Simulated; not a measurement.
The system is Be3N2 (P-3m1), space group P-3m1.

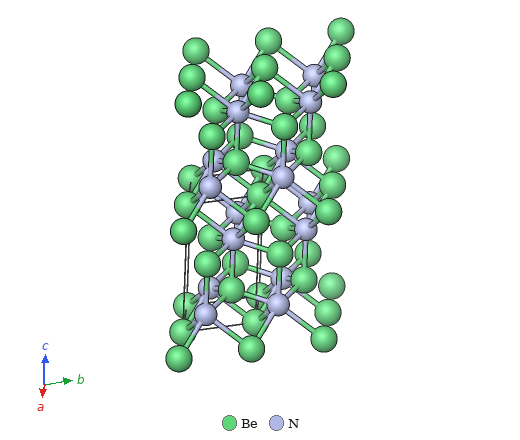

The structure (beryllium green, nitrogen light blue). Bonds to atoms that aren't drawn are left out. 2×2×2 cells are drawn. Some periodic images of atoms are drawn too.

The structure is trigonal, space group P-3m1 (No. 164). The conventional cell has a = 2.805 Å, b = 2.805 Å, c = 4.633 Å, α = 90.00°, β = 90.00°, γ = 120.00°. Nearest to Be lie 6 N at 2.00 Å. Be has 4 N at 1.68 to 1.84 Å nearest. Nearest to N lie 7 Be at 1.68 to 2.00 Å. Farther neighbours and most contacts between anions are not listed.

```xyz
5
Lattice="2.8051 0.0000 0.0000 -1.4025 2.4293 0.0000 0.0000 0.0000 4.6328" Properties=species:S:1:pos:R:3 pbc="T T T"
Be    0.0000    0.0000    0.0000
Be    1.4025    0.8098    3.0071
Be    0.0000    1.6195    1.6258
N     0.0000    1.6195    3.4638
N     1.4025    0.8098    1.1691
```

Level of theory: DFT PBEsol, scalar-relativistic, plane waves, PAW. Settings: cutoff 420 eV, 12×12×8 k-mesh, fixed occupations.

**Question.** Give the Born charge (rows field, columns displacement) at this level of theory.

Neutrality makes the Born charges add up to zero. The most electronegative element, N, alone carries negative charge. Symmetry leaves 3 kinds of site among the 5 atoms, and equivalent atoms share their principal values. Mean Born charge (rows field, columns displacement): Be1 2.37, Be2 1.61, N4 -2.80 e.

Born charge (rows field, columns displacement) (e), principal values of the symmetric part by kind of site:

```
atom  atoms with these values    low  middle   high   mean
 Be1                        1   2.30    2.30   2.50   2.37
 Be2                        2   1.59    1.59   1.65   1.61
  N4                        2  -2.90   -2.74  -2.74  -2.80
```

In full for Be2:

```
1.59 0.00 0.00
0.00 1.59 0.00
0.00 0.00 1.65
```

Cost of the run (DFPT phonons and Raman tensors, PBEsol, Be3N2, 5 atoms, k-mesh 12×12×8, cutoff 420 eV): 3 min of wall time on 4 threads of Arm Neoverse V1, shared host.

[Logs are printed without paths, hosts, clocks, repeated set-up lines and the standing remarks that a program may print on its own settings, such as how far it seeks lower states.]

[Hosts, paths, dates, database ids (printed as entryN), source tags and the programs' standing remarks are cut or masked in the printed files.]
